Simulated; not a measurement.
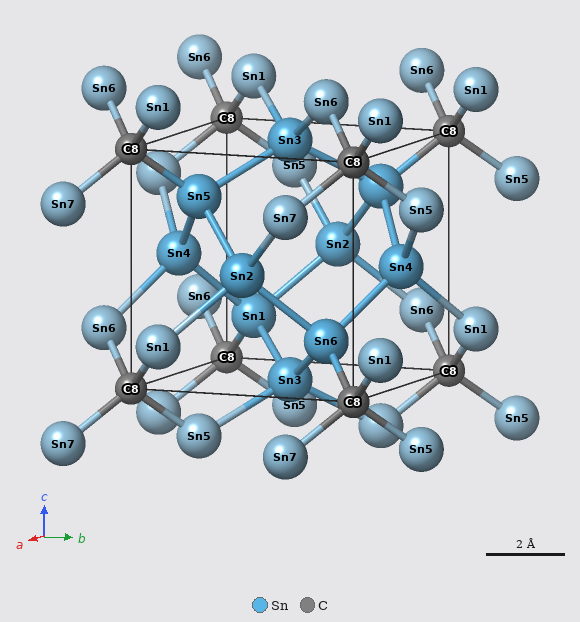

Fig. 1: The structure as given in the input (ball-and-stick view of the cell of the calculation, seen slightly off an axis; neighbours outside the cell are drawn fainter; atoms are numbered from 1 in the order of the input).

## Sn₇C: one change and its effect

System: Sn₇C (P-43m, 8 atoms in the cell).
Method of run A: DFT PBE, scalar-relativistic, plane waves, PAW, no spin polarisation.

The structure was made by swapping elements on the sites of another compound; it need not be a known phase. Text and figures count atoms from 1; the logs count them from 0 in places.

### The input, run A
```yaml
crystal:
  lattice:
    - [6.2512474762, 0.0, 0.0]
    - [0.0, 6.2512474762, 0.0]
    - [0.0, 0.0, 6.2512474762]
  atoms:
    - { symbol: Sn, position: [0.2138750126, 0.2138750126, 0.2138750126] }
    - { symbol: Sn, position: [0.0, 0.5, 0.5] }
    - { symbol: Sn, position: [0.5, 0.5, 0.0] }
    - { symbol: Sn, position: [0.5, 0.0, 0.5] }
    - { symbol: Sn, position: [0.7861249874, 0.2138750126, 0.7861249874] }
    - { symbol: Sn, position: [0.7861249874, 0.7861249874, 0.2138750126] }
    - { symbol: Sn, position: [0.2138750126, 0.7861249874, 0.7861249874] }
    - { symbol: C, position: [0.0, 0.0, 0.0] }
basis:
  ecutwfc: 420
kpoints:
  mp_grid: { grid: [6, 6, 6] }
hamiltonian:
  xc: pbe
scf:
  occupations: { method: gaussian, width: 0.1 }
output:
  forces: true
  stress: true
  eigenvalues: true
relax:
  adjacent_minimum: "off"
  f_tol: 0.01
  max_steps: 60
  cell: { stress_tol: 0.1 }
```

Command:
```bash
dft run input.yaml --threads 2 --pin off --max-ram 5120MiB --backend cpu --events-out ev --progress --plain --runs-dir out
```

Hardware: 2 threads of Intel Xeon @ 2.50GHz (Skylake/Cascade Lake), 12 GiB of memory available, shared host.

### Output, shortened to warnings, some set-up lines, iterations and results (run A)
```
Basis set: ecut = 420 eV, 4801 PW (Γ), exchange–correlation on 90×90×90 points (8 copies of the dense FFT grid, shifted against one another)
Symmetry: 24 space group operations
k-points: 20 of 216 (time reversal used)
Initial density: superposition of atomic densities (neutral atoms: chi_scale 0, normalization atom), corrected by the library's trained network
[...]
SCF iter   1: F=—  HF=-42417.150511 eV  |F-HF|=—  |Δ(HF+E_count)|=         —  Δρ=5.52e-3  dr2=2.39e-1  ethr=1.77e-3  ⟨swp⟩=7.0  Hψ=5341  notcnv=0  defer=3
SCF iter   2: F=—  HF=-42417.132762 eV  |F-HF|=—  |Δ(HF+E_count)|=   1.77e-2  Δρ=4.52e-3  dr2=1.28e-1  ethr=2.34e-4  ⟨swp⟩=2.7  Hψ=1946  notcnv=0  defer=71
SCF iter   3: F=—  HF=-42417.112608 eV  |F-HF|=—  |Δ(HF+E_count)|=   2.02e-2  Δρ=2.24e-4  dr2=1.87e-4  ethr=1.26e-4  ⟨swp⟩=2.0  Hψ=1555  notcnv=0  defer=71
SCF iter   4: F=—  HF=-42417.112726 eV  |F-HF|=—  |Δ(HF+E_count)|=   1.18e-4  Δρ=1.13e-4  dr2=3.67e-5  ethr=1.84e-7  ⟨swp⟩=2.2  Hψ=2209  notcnv=0  defer=71
SCF iter   5: F=—  HF=-42417.112714 eV  |F-HF|=—  |Δ(HF+E_count)|=   1.12e-5  Δρ=2.69e-5  dr2=2.91e-6  ethr=3.60e-8  ⟨swp⟩=2.0  Hψ=2263  notcnv=0  defer=57
[... 19 lines ...]
SCF iter   2: F=—  HF=-42417.115730 eV  |F-HF|=—  |Δ(HF+E_count)|=   1.23e-5  Δρ=3.88e-6  dr2=4.09e-8  ethr=1.07e-10  ⟨swp⟩=2.9  Hψ=2421  notcnv=0
SCF iter   3: F=—  HF=-42417.115730 eV  |F-HF|=—  |Δ(HF+E_count)|=   1.13e-8  Δρ=7.04e-7  dr2=8.53e-10  ethr=4.01e-11  ⟨swp⟩=2.0  Hψ=2249  notcnv=0
SCF iter   4: F=-42417.115730 eV  HF=-42417.115730 eV  |F-HF|=5.09e-11  |Δ(HF+E_count)|=  2.11e-10  Δρ=1.90e-7  dr2=8.58e-11  ethr=1.00e-12  ⟨swp⟩=8.0  Hψ=5260  notcnv=0
SCF 4 converged in 4 iterations: F = -42417.115730 eV  dr2 = 8.58e-11
relax step   4: F+E_penalty+E_count = -42417.11573045 eV  Δ(F+E_penalty+E_count) = -6.531e-4 eV  max|allowed force component| = 7.122e-4 eV/Å  Δτ_max = 0.0000 Å  P = -0.002 …
basis re-selected at this cell: Δ(F+E_penalty+E_count) = -6.531e-4 eV, ΔP = +0.001 GPa vs the last step (what re-selecting the basis moved, of the pressure what is left beyond the Pulay correction that the steps carried, after the strain that the cell walked since its last selection, with what the …
SCF converged after 4 iterations
Free energy (F): -42417.115730 eV
Harris-Foulkes:  -42417.115730 eV  (|F-HF|=5.09e-11)
Internal energy: -42417.101062 eV  (E = F + TS)
E sigma→0 (E₀):  -42417.108396 eV
Entropy (-TS):   -0.014668 eV (-1.834 meV/atom)
Fermi energy:    7.808783 eV
--- Per-component energies (eV) ---
  E_band       = -853.615255
  E_kinetic    = 1388.521710
  E_local      = -7871.686427  (includes V_loc(G=0)·N_el)
  E_nonlocal   = -197.104267
  E_hartree    = 4529.288673
  E_xc         = -2718.944363
  E_vxc        = -723.468820  (∫ρ·V_xc dr)
  E_paw        = -29062.314973  (= ΣΔE_a)
  E_vpaw       = -2508.453827  (= ΣTr[D̂ρ^β])
  E_aug_tail   = 0.000002  (compensation charges beyond the density's cutoff)
  E_ewald      = -8484.861417
  E_smearing   = -0.014668  (= −TS)
  E_closure    = 0.000000  (closes the sum)
  Σ components = -42417.115730   (vs F -42417.115730, Δ=0.00e0)
--- Forces (eV/Å), atoms counted from 1 ---
  atom   1  Sn     0.00071216     0.00071216     0.00071216
  atom   2  Sn    -0.00000000    -0.00000000    -0.00000000
  atom   3  Sn    -0.00000000    -0.00000000    -0.00000000
  atom   4  Sn    -0.00000000     0.00000000    -0.00000000
  atom   5  Sn    -0.00071216     0.00071216    -0.00071216
  atom   6  Sn    -0.00071216    -0.00071216     0.00071216
  atom   7  Sn     0.00071216    -0.00071216    -0.00071216
  atom   8  C      0.00000000    -0.00000000     0.00000000
  max |Σ_I F_I| component: 1.84e-17 eV/Å
--- Stress (GPa, compression-positive) ---
       -0.002496      -0.000000       0.000000
       -0.000000      -0.002496       0.000000
        0.000000       0.000000      -0.002496
  P = ⅓ Tr σ = -0.0025 GPa (-0.025 kbar)
--- Relaxed structure (3 steps of the walk, 3 accepted, 1 SCFs on fresh bases) ---
  F+E_penalty+E_count = -42417.11573045 eV   max|allowed force component| = 7.122e-4 eV/Å   (the final SCF, on the basis selected at the relaxed cell)
  cell:  # Å, volume = 246.4699 Å³
    - [6.269813515177225, 7.703719777548943e-34, -1.7333369499485123e-33]
[...]
```

Run B used a changed input.

### The two runs side by side

| quantity | run A | run B |
| --- | --- | --- |
| outcome | converged | converged |
| free energy per atom (eV) | −5302.1395 | −5302.0808 |
| energy per atom, smearing taken to zero (eV) | −5302.1385 | −5302.0791 |
| gap on the mesh (eV) | 0.00 | 0.00 |
| pressure (GPa) | 0.00 | 0.00 |
| volume per atom (Å³) | 30.81 | 31.05 |
| largest force (eV/Å) | 0.001 | 0.001 |
| SCF iterations | 21 | 24 |
| irreducible k-points | 20 | 4 |
| wall time (shared host) | 62 s | 11 s |

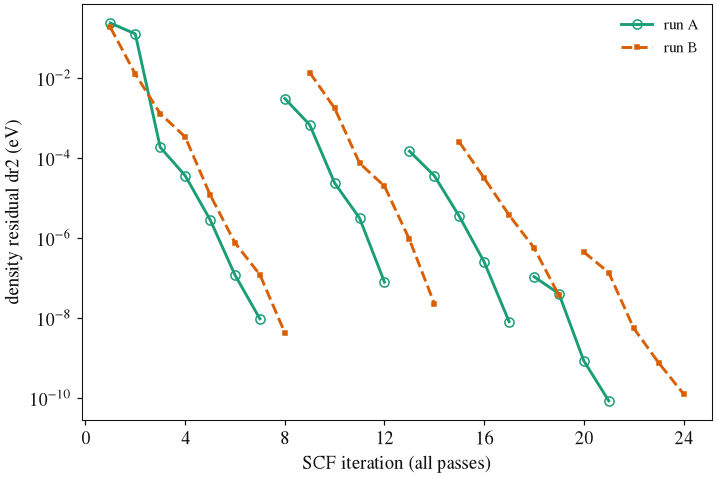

Fig. 2: Convergence of the two runs: density residual dr2 against the SCF iteration. A break in a curve parts two SCF passes. Run A takes 21 iterations in all, and run B takes 24.

What was changed in the input?

The change (lines with − go, lines with + come):
```diff
-  mp_grid: { grid: [6, 6, 6] }
+  mp_grid: { grid: [2, 2, 2] }
```

The free energy of run B is 58.7 meV per atom higher, which measures how much it depends on this numerical setting. The volume per atom goes from 30.81 to 31.05 Å³. The SCF takes 24 iterations over all geometry steps against 21. The irreducible k-points go from 20 to 4. On the same kind of shared host run B took about 0.18 times as long.

### Output, shortened to warnings, some set-up lines, iterations and results (run B)
```
Basis set: ecut = 420 eV, 4801 PW (Γ), exchange–correlation on 90×90×90 points (8 copies of the dense FFT grid, shifted against one another)
Symmetry: 24 space group operations
k-points: 4 of 8
Initial density: superposition of atomic densities (neutral atoms: chi_scale 0, normalization atom), corrected by the library's trained network
[...]
SCF iter   1: F=—  HF=-42416.662243 eV  |F-HF|=—  |Δ(HF+E_count)|=         —  Δρ=4.92e-3  dr2=1.86e-1  ethr=1.77e-3  ⟨swp⟩=6.5  Hψ=1108  notcnv=0
SCF iter   2: F=—  HF=-42416.637104 eV  |F-HF|=—  |Δ(HF+E_count)|=   2.51e-2  Δρ=1.92e-3  dr2=1.27e-2  ethr=1.82e-4  ⟨swp⟩=2.0  Hψ=356  notcnv=0  defer=6
SCF iter   3: F=—  HF=-42416.635017 eV  |F-HF|=—  |Δ(HF+E_count)|=   2.09e-3  Δρ=5.69e-4  dr2=1.30e-3  ethr=1.25e-5  ⟨swp⟩=2.0  Hψ=299  notcnv=0  defer=6
SCF iter   4: F=—  HF=-42416.635094 eV  |F-HF|=—  |Δ(HF+E_count)|=   7.66e-5  Δρ=2.33e-4  dr2=3.41e-4  ethr=1.27e-6  ⟨swp⟩=2.0  Hψ=425  notcnv=0  defer=6
SCF iter   5: F=—  HF=-42416.635026 eV  |F-HF|=—  |Δ(HF+E_count)|=   6.75e-5  Δρ=6.34e-5  dr2=1.22e-5  ethr=3.34e-7  ⟨swp⟩=2.0  Hψ=441  notcnv=0  defer=6
[... 22 lines ...]
SCF iter   3: F=—  HF=-42416.646496 eV  |F-HF|=—  |Δ(HF+E_count)|=   4.62e-8  Δρ=1.79e-6  dr2=5.61e-9  ethr=1.35e-10  ⟨swp⟩=2.0  Hψ=454  notcnv=0
SCF iter   4: F=—  HF=-42416.646496 eV  |F-HF|=—  |Δ(HF+E_count)|=   1.64e-9  Δρ=4.15e-7  dr2=7.69e-10  ethr=5.50e-12  ⟨swp⟩=2.0  Hψ=459  notcnv=0
SCF iter   5: F=-42416.646496 eV  HF=-42416.646496 eV  |F-HF|=1.46e-11  |Δ(HF+E_count)|=  1.46e-10  Δρ=1.52e-7  dr2=1.28e-10  ethr=1.00e-12  ⟨swp⟩=7.8  Hψ=992  notcnv=0
SCF 4 converged in 5 iterations: F = -42416.646496 eV  dr2 = 1.28e-10
relax step   4: F+E_penalty+E_count = -42416.64649597 eV  Δ(F+E_penalty+E_count) = -1.411e-3 eV  max|allowed force component| = 5.313e-4 eV/Å  Δτ_max = 0.0000 Å  P = +0.001 …
basis re-selected at this cell: Δ(F+E_penalty+E_count) = -1.411e-3 eV, ΔP = +0.000 GPa vs the last step (what re-selecting the basis moved, of the pressure what is left beyond the Pulay correction that the steps carried, after the strain that the cell walked since its last selection, with what the …
SCF converged after 5 iterations
Free energy (F): -42416.646496 eV
Harris-Foulkes:  -42416.646496 eV  (|F-HF|=1.46e-11)
Internal energy: -42416.619561 eV  (E = F + TS)
E sigma→0 (E₀):  -42416.633028 eV
Entropy (-TS):   -0.026935 eV (-3.367 meV/atom)
Fermi energy:    7.970031 eV
--- Per-component energies (eV) ---
  E_band       = -858.390956
  E_kinetic    = 1389.175019
  E_local      = -7912.291895  (includes V_loc(G=0)·N_el)
  E_nonlocal   = -196.772041
  E_hartree    = 4547.632932
  E_xc         = -2718.394587
  E_vxc        = -722.872906  (∫ρ·V_xc dr)
  E_paw        = -29063.781377  (= ΣΔE_a)
  E_vpaw       = -2510.894542  (= ΣTr[D̂ρ^β])
  E_aug_tail   = 0.000002  (compensation charges beyond the density's cutoff)
  E_ewald      = -8462.187612
  E_smearing   = -0.026935  (= −TS)
  E_closure    = -0.000000  (closes the sum)
  Σ components = -42416.646496   (vs F -42416.646496, Δ=0.00e0)
--- Forces (eV/Å), atoms counted from 1 ---
  atom   1  Sn    -0.00053128    -0.00053128    -0.00053128
  atom   2  Sn    -0.00000000    -0.00000000     0.00000000
  atom   3  Sn    -0.00000000    -0.00000000     0.00000000
  atom   4  Sn    -0.00000000    -0.00000000    -0.00000000
  atom   5  Sn     0.00053128    -0.00053128     0.00053128
  atom   6  Sn     0.00053128     0.00053128    -0.00053128
  atom   7  Sn    -0.00053128     0.00053128     0.00053128
  atom   8  C     -0.00000000    -0.00000000     0.00000000
  max |Σ_I F_I| component: 2.39e-18 eV/Å
--- Stress (GPa, compression-positive) ---
        0.000556       0.000000       0.000000
        0.000000       0.000556      -0.000000
        0.000000      -0.000000       0.000556
  P = ⅓ Tr σ = 0.0006 GPa (0.006 kbar)
--- Relaxed structure (3 steps of the walk, 3 accepted, 1 SCFs on fresh bases) ---
  F+E_penalty+E_count = -42416.64649597 eV   max|allowed force component| = 5.313e-4 eV/Å   (the final SCF, on the basis selected at the relaxed cell)
  cell:  # Å, volume = 248.3865 Å³
    - [6.28602314340602, 6.419766481290785e-35, -7.281325474153467e-34]
[...]
```

For run B: These settings are looser than, or depart from, a standard set-up, so the numbers are not reference values for this system.
